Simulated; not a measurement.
# ScAl: convergence and cost

The task, for ScAl: sweep the occupation rule and width.

Method: DFT r2SCAN, scalar-relativistic, plane waves, PAW.

2 further runs of the same task are left out: 1 for a known fault of the program, 1 set aside as unsound or not needed. Runs told in other sessions of the task aren't counted.

## 1. The starting structure

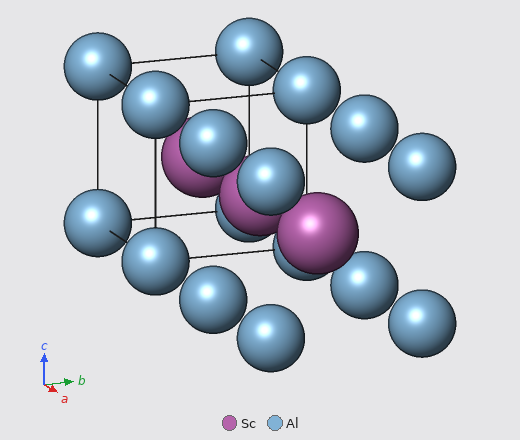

Start, viewed slightly off an axis; scandium pink, aluminium light blue. 3×1×1 cells are drawn. Atoms on the faces are drawn again on the opposite ones.

Coordinates:

```cif
data_structure
_symmetry_space_group_name_H-M 'P 1'
_symmetry_Int_Tables_number 1
_cell_length_a 3.3703
_cell_length_b 3.3703
_cell_length_c 3.3703
_cell_angle_alpha 90.000
_cell_angle_beta 90.000
_cell_angle_gamma 90.000
_cell_volume 38.28
loop_
_atom_site_label
_atom_site_type_symbol
_atom_site_fract_x
_atom_site_fract_y
_atom_site_fract_z
_atom_site_occupancy
Sc1 Sc 0.50000 0.50000 0.50000 1
Al1 Al 0.00000 0.00000 0.00000 1
```

Source of the structure: the Materials Project (structure only). It is taken as it stands there.

## 2. The base run, which the others are set against

File input.yaml:

```yaml
crystal:
  lattice:
    - [3.37034897, 0.0, 0.0]
    - [0.0, 3.37034897, 0.0]
    - [0.0, 0.0, 3.37034897]
  atoms:
    - { symbol: Sc, position: [0.5, 0.5, 0.5] }
    - { symbol: Al, position: [0.0, 0.0, 0.0] }
basis:
  ecutwfc: 500
kpoints:
  mp_grid: { grid: [12, 12, 12] }
hamiltonian:
  xc: r2scan
scf:
  occupations: { method: gaussian, width: 0.1 }
output:
  forces: true
  stress: true
  eigenvalues: true
  populations: true
```

It was run beforehand and gave: -1340.9826 eV/atom at zero smearing, pressure -0.05 GPa, largest force 0.000 eV/Å, no gap on the mesh, in 6 SCF cycles and 11 s.

## 3. Occupation rule and width set to Gaussian 0.02 eV

Changes to input.yaml since step 2:

```diff
@@ -15,3 +15,3 @@
 scf:
-  occupations: { method: gaussian, width: 0.1 }
+  occupations: { method: gaussian, width: 0.02 }
 output:
@@ -20,2 +20 @@
   eigenvalues: true
-  populations: true
```

Run with:

```bash
$ dft run input.yaml --threads 1 --pin off --max-ram 2560MiB --backend cpu --events-out ev --progress --plain --runs-dir out
```

What it wrote, cut to the lines that bear on the results:

```text
Warning: RAYON_NUM_THREADS=1 ignored (pool sized by the plan → 1); use --threads N
[...]
Pseudopotentials: kind: paw
Pseudopotential: Sc, paw, valence charge 11, recommended cutoff 500 eV (meta_gga), Sc.paw
Pseudopotential: Al, paw, valence charge 3, recommended cutoff 500 eV (meta_gga), Al.paw
Functional definition: r2SCAN
[...]
Crystal: 2 atoms, lattice volume = 38.285 Å³
Basis set: ecut = 500 eV, 949 PW (Γ), exchange–correlation on 100×100×100 points (64 copies of the dense FFT grid, shifted against one another)
Bands: 11, of which v1, the nominal top of the filled ones, is band 7 counted from 1 (6 counted from 0)
Symmetry: 48 space group operations
Space group: Pm-3m (ITA 221), of the structure as read, at distance tolerance 3.4e-5 Å
k-points: 84 of 1728
[...]
SCF iter   1: F=—  HF=-2681.933053 eV  |F-HF|=—  |Δ(HF+E_count)|=         —  Δρ=7.72e-3  dr2=1.99e-2  dr2_τ=8.87e-3  ethr=1.77e-3  ⟨swp⟩=5.2  Hψ=4948  notcnv=0
[...]
SCF iter   6: F=-2681.965275 eV  HF=-2681.965275 eV  |F-HF|=2.64e-9  |Δ(HF+E_count)|=   6.48e-7  Δρ=1.35e-5  dr2=4.21e-8  dr2_τ=3.31e-9  ethr=7.14e-10  ⟨swp⟩=2.5  Hψ=3620  notcnv=0
the search or the solves at the SCF's close seem to have found levels that the self-consistency loop had missed (the run counts 1). By its estimate they hold under 1e-12 electrons; where the run keeps them, the occupations were computed again with them
[...]
SCF converged after 6 iterations
Free energy (F): -2681.965275 eV
[...]
E sigma→0 (E₀):  -2681.965173 eV
Entropy (-TS):   -0.000203 eV (-0.102 meV/atom)
Fermi energy:    9.669394 eV
[...]
--- Forces (eV/Å), atoms counted from 1 ---
  atom   1  Sc     0.00000000    -0.00000000     0.00000000
  atom   2  Al    -0.00000000     0.00000000     0.00000000
[...]
--- Stress (GPa, compression-positive) ---
       -0.071177       0.000000       0.000000
        0.000000      -0.071177       0.000000
        0.000000       0.000000      -0.071177
  P = ⅓ Tr σ = -0.0712 GPa (-0.712 kbar)
--- Band table (eV; the first three rows and the last of 84) ---
  k-point 0: bands = ["-41.9268", "-19.5190", "-19.5190", "-19.5190", "0.6807", "9.0071", "9.0071", "12.6532", "12.6532", "12.6532", "13.5797"]
[...]
```

Wall time 13 s (1 thread of Intel Xeon at 2.50GHz (Skylake/Cascade Lake), shared host); peak memory 0.43 GiB.

Result: -1340.9826 eV/atom at zero smearing, pressure -0.07 GPa and no gap on the mesh.

## 4. Occupation rule and width: Gaussian 0.05 eV

Changes to input.yaml since step 3:

```diff
@@ -15,3 +15,3 @@
 scf:
-  occupations: { method: gaussian, width: 0.02 }
+  occupations: { method: gaussian, width: 0.05 }
 output:
```

Run with:

```bash
$ dft run input.yaml --threads 1 --pin off --max-ram 2560MiB --backend cpu --events-out ev --progress --plain --runs-dir out
```

What it wrote, cut to the lines that bear on the results:

```text
Warning: RAYON_NUM_THREADS=1 ignored (pool sized by the plan → 1); use --threads N
[...]
[... 4 set-up lines as earlier in the session ...]
[...]
Crystal: 2 atoms, lattice volume = 38.285 Å³
Basis set: ecut = 500 eV, 949 PW (Γ), exchange–correlation on 100×100×100 points (64 copies of the dense FFT grid, shifted against one another)
Bands: 11, of which v1, the nominal top of the filled ones, is band 7 counted from 1 (6 counted from 0)
[... 2 set-up lines as earlier in the session ...]
k-points: 84 of 1728
[...]
the search or the solves at the SCF's close seem to have found levels that the self-consistency loop had missed (the run counts 1). By its estimate they hold under 1e-12 electrons; where the run keeps them, the occupations were computed again with them
[...]
SCF converged after 6 iterations
Free energy (F): -2681.965672 eV
[...]
E sigma→0 (E₀):  -2681.965262 eV
Entropy (-TS):   -0.000820 eV (-0.410 meV/atom)
Fermi energy:    9.682857 eV
[...]
--- Forces (eV/Å), atoms counted from 1 ---
  atom   1  Sc     0.00000000     0.00000000     0.00000000
  atom   2  Al    -0.00000000     0.00000000     0.00000000
[...]
--- Stress (GPa, compression-positive) ---
       -0.060154      -0.000000       0.000000
       -0.000000      -0.060154       0.000000
        0.000000       0.000000      -0.060154
  P = ⅓ Tr σ = -0.0602 GPa (-0.602 kbar)
--- Band table (eV; the first three rows and the last of 84) ---
  k-point 0: bands = ["-41.9274", "-19.5195", "-19.5195", "-19.5195", "0.6804", "9.0067", "9.0067", "12.6529", "12.6529", "12.6529", "13.5795"]
[...]
```

It took 12 s on 1 thread of Intel Xeon at 2.50GHz (Skylake/Cascade Lake), shared host; peak memory 0.43 GiB.

Result: -1340.9826 eV/atom at zero smearing, pressure -0.06 GPa and no gap on the mesh.

## 5. Occupation rule and width set to Gaussian 0.2 eV

Changes to input.yaml since step 4:

```diff
@@ -15,3 +15,3 @@
 scf:
-  occupations: { method: gaussian, width: 0.05 }
+  occupations: { method: gaussian, width: 0.2 }
 output:
```

Run with:

```bash
$ dft run input.yaml --threads 1 --pin off --max-ram 2560MiB --backend cpu --events-out ev --progress --plain --runs-dir out
```

What it wrote, cut to the lines that bear on the results:

```text
Warning: RAYON_NUM_THREADS=1 ignored (pool sized by the plan → 1); use --threads N
[...]
[... 4 set-up lines as earlier in the session ...]
[...]
Crystal: 2 atoms, lattice volume = 38.285 Å³
Basis set: ecut = 500 eV, 949 PW (Γ), exchange–correlation on 100×100×100 points (64 copies of the dense FFT grid, shifted against one another)
Bands: 11, of which v1, the nominal top of the filled ones, is band 7 counted from 1 (6 counted from 0)
[... 2 set-up lines as earlier in the session ...]
k-points: 84 of 1728
[...]
SCF iter   1: F=—  HF=-2681.940085 eV  |F-HF|=—  |Δ(HF+E_count)|=         —  Δρ=7.67e-3  dr2=1.96e-2  dr2_τ=8.88e-3  ethr=1.77e-3  ⟨swp⟩=5.0  Hψ=4995  notcnv=0
[...]
SCF iter   6: F=-2681.972245 eV  HF=-2681.972245 eV  |F-HF|=3.55e-11  |Δ(HF+E_count)|=   3.65e-7  Δρ=5.31e-6  dr2=6.21e-9  dr2_τ=1.40e-9  ethr=7.14e-10  ⟨swp⟩=5.0  Hψ=4064  notcnv=0
[...]
SCF converged after 6 iterations
Free energy (F): -2681.972245 eV
[...]
E sigma→0 (E₀):  -2681.964687 eV
Entropy (-TS):   -0.015117 eV (-7.558 meV/atom)
Fermi energy:    9.715664 eV
[...]
--- Forces (eV/Å), atoms counted from 1 ---
  atom   1  Sc     0.00000000    -0.00000000     0.00000000
  atom   2  Al     0.00000000     0.00000000     0.00000000
[...]
--- Stress (GPa, compression-positive) ---
        0.000556      -0.000000       0.000000
       -0.000000       0.000556       0.000000
        0.000000       0.000000       0.000556
  P = ⅓ Tr σ = 0.0006 GPa (0.006 kbar)
--- Band table (eV; the first three rows and the last of 84) ---
  k-point 0: bands = ["-41.9255", "-19.5176", "-19.5176", "-19.5176", "0.6798", "9.0067", "9.0067", "12.6548", "12.6548", "12.6548", "13.5793"]
[...]
```

Wall time 9.8 s (1 thread of Intel Xeon at 2.50GHz (Skylake/Cascade Lake), shared host); peak memory 0.43 GiB.

Result: -1340.9823 eV/atom at zero smearing, pressure 0.00 GPa and no gap on the mesh.

## 6. Occupation rule and width set to Fermi–Dirac 0.1 eV

Changes to input.yaml since step 5:

```diff
@@ -15,3 +15,3 @@
 scf:
-  occupations: { method: gaussian, width: 0.2 }
+  occupations: { method: fermi_dirac, width: 0.1 }
 output:
```

Run with:

```bash
$ dft run input.yaml --threads 1 --pin off --max-ram 2560MiB --backend cpu --events-out ev --progress --plain --runs-dir out
```

What it wrote, cut to the lines that bear on the results:

```text
[...]
SCF converged after 6 iterations
Free energy (F): -2681.977484 eV
[...]
E sigma→0 (E₀):  -2681.964040 eV
Entropy (-TS):   -0.026888 eV (-13.444 meV/atom)
Fermi energy:    9.713276 eV
[...]
--- Forces (eV/Å), atoms counted from 1 ---
  atom   1  Sc     0.00000000    -0.00000000     0.00000000
  atom   2  Al    -0.00000000     0.00000000    -0.00000000
[...]
--- Stress (GPa, compression-positive) ---
        0.039628      -0.000000       0.000000
       -0.000000       0.039628       0.000000
        0.000000       0.000000       0.039628
  P = ⅓ Tr σ = 0.0396 GPa (0.396 kbar)
--- Band table (eV; the first three rows and the last of 84) ---
  k-point 0: bands = ["-41.9231", "-19.5154", "-19.5154", "-19.5154", "0.6794", "9.0072", "9.0072", "12.6568", "12.6568", "12.6568", "13.5791"]
[...]
```

Wall time 11 s (1 thread of Intel Xeon at 2.50GHz (Skylake/Cascade Lake), shared host); peak memory 0.43 GiB.

Result: -1340.9820 eV/atom at zero smearing, pressure 0.04 GPa and no gap on the mesh.

## 7. Occupation rule and width: Methfessel–Paxton 0.01 eV

Changes to input.yaml since step 6:

```diff
@@ -15,3 +15,3 @@
 scf:
-  occupations: { method: fermi_dirac, width: 0.1 }
+  occupations: { method: methfessel_paxton, width: 0.01 }
 output:
```

Run with:

```bash
$ dft run input.yaml --threads 1 --pin off --max-ram 2560MiB --backend cpu --events-out ev --progress --plain --runs-dir out
```

What it wrote, cut to the lines that bear on the results:

```text
[...]
SCF converged after 6 iterations
Stability not checked: this state was not tested for a lower state beside it, because cold or Methfessel-Paxton smearing, or corrected tetrahedra, fill the levels in a way that the test cannot read (fill_not_monotonic; see scf.lower_state_search)
Free energy (F): -2681.965146 eV
[...]
E sigma→0 (E₀):  -2681.965137 eV
Entropy (-TS):   -0.000035 eV (-0.018 meV/atom)
Fermi energy:    9.668444 eV
[...]
--- Forces (eV/Å), atoms counted from 1 ---
  atom   1  Sc     0.00000000    -0.00000000     0.00000000
  atom   2  Al    -0.00000000     0.00000000    -0.00000000
[...]
--- Stress (GPa, compression-positive) ---
       -0.078073      -0.000000       0.000000
       -0.000000      -0.078073       0.000000
        0.000000       0.000000      -0.078073
  P = ⅓ Tr σ = -0.0781 GPa (-0.781 kbar)
--- Band table (eV; the first three rows and the last of 84) ---
  k-point 0: bands = ["-41.9262", "-19.5184", "-19.5184", "-19.5184", "0.6807", "9.0073", "9.0073", "12.6537", "12.6537", "12.6537", "13.5797"]
[...]
```

Run time: 13 s. Hardware: 1 thread of Intel Xeon at 2.50GHz (Skylake/Cascade Lake), shared host; peak memory 0.43 GiB.

Result: -1340.9826 eV/atom at zero smearing, pressure -0.08 GPa and no gap on the mesh.

## 8. Occupation rule and width set to Methfessel–Paxton 0.05 eV

Changes to input.yaml since step 7:

```diff
@@ -15,3 +15,3 @@
 scf:
-  occupations: { method: methfessel_paxton, width: 0.01 }
+  occupations: { method: methfessel_paxton, width: 0.05 }
 output:
```

Run with:

```bash
$ dft run input.yaml --threads 1 --pin off --max-ram 2560MiB --backend cpu --events-out ev --progress --plain --runs-dir out
```

What it wrote, cut to the lines that bear on the results:

```text
[...]
SCF converged after 6 iterations
Stability not checked: this state was not tested for a lower state beside it, because cold or Methfessel-Paxton smearing, or corrected tetrahedra, fill the levels in a way that the test cannot read (fill_not_monotonic; see scf.lower_state_search)
Free energy (F): -2681.965212 eV
[...]
E sigma→0 (E₀):  -2681.965202 eV
Entropy (-TS):   -0.000038 eV (-0.019 meV/atom)
Fermi energy:    9.671322 eV
[...]
--- Forces (eV/Å), atoms counted from 1 ---
  atom   1  Sc     0.00000000     0.00000000     0.00000000
  atom   2  Al    -0.00000000     0.00000000     0.00000000
[...]
--- Stress (GPa, compression-positive) ---
       -0.064463      -0.000000       0.000000
       -0.000000      -0.064463       0.000000
        0.000000       0.000000      -0.064463
  P = ⅓ Tr σ = -0.0645 GPa (-0.645 kbar)
--- Band table (eV; the first three rows and the last of 84) ---
  k-point 0: bands = ["-41.9277", "-19.5199", "-19.5199", "-19.5199", "0.6807", "9.0069", "9.0069", "12.6524", "12.6524", "12.6524", "13.5797"]
[...]
```

Run time: 14 s. Hardware: 1 thread of Intel Xeon at 2.50GHz (Skylake/Cascade Lake), shared host; peak memory 0.43 GiB.

Result: -1340.9826 eV/atom at zero smearing, pressure -0.06 GPa and no gap on the mesh.

[end of part 1 of 2]
